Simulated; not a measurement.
# CoSb₂O₆: crystal structure

CoSb₂O₆ in the tetragonal space group P4₂/mnm; a = 4.661 Å and c = 9.378 Å. This is the relaxed structure, by PBEsol.

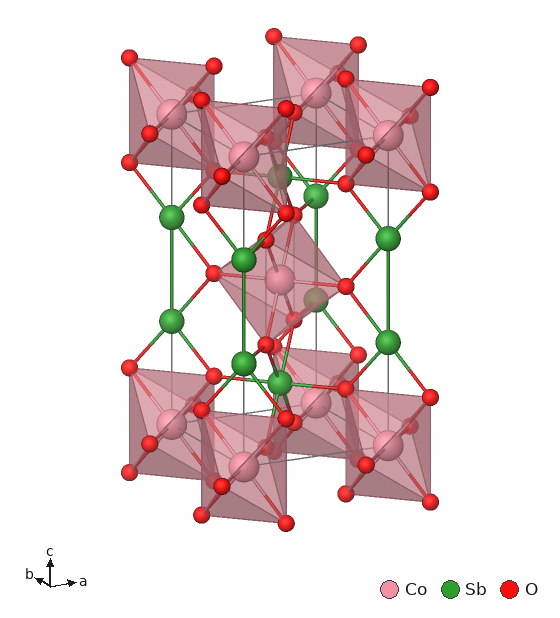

The Co atoms sit inside the shaded polyhedra. Thin lines mark the conventional cell. Atoms beyond the cell are drawn where they complete the neighbours of those inside.

Around each Co lie six O, at the corners of a distorted octahedron, 2.01–2.04 Å away. Each Sb has six O and one Sb neighbours, six at 2.00–2.03 Å and one at 3.14 Å. No two CoO₆ octahedra have an atom in common. Each O is bound to one Co and two Sb. The bonds link all atoms into one three-dimensional net.

With 2 formula units in a cell of 203.7 Å³ the density is 6.49 g/cm³.

Measured cost: 13 s on 1 × NVIDIA GB200 (shared by up to 2 runs) with 16 threads of Arm Neoverse V2, shared host (cell relaxation, PBEsol, spin-polarised, CoSb2O6, 18 atoms, k-mesh 8×8×4, cutoff 420 eV).
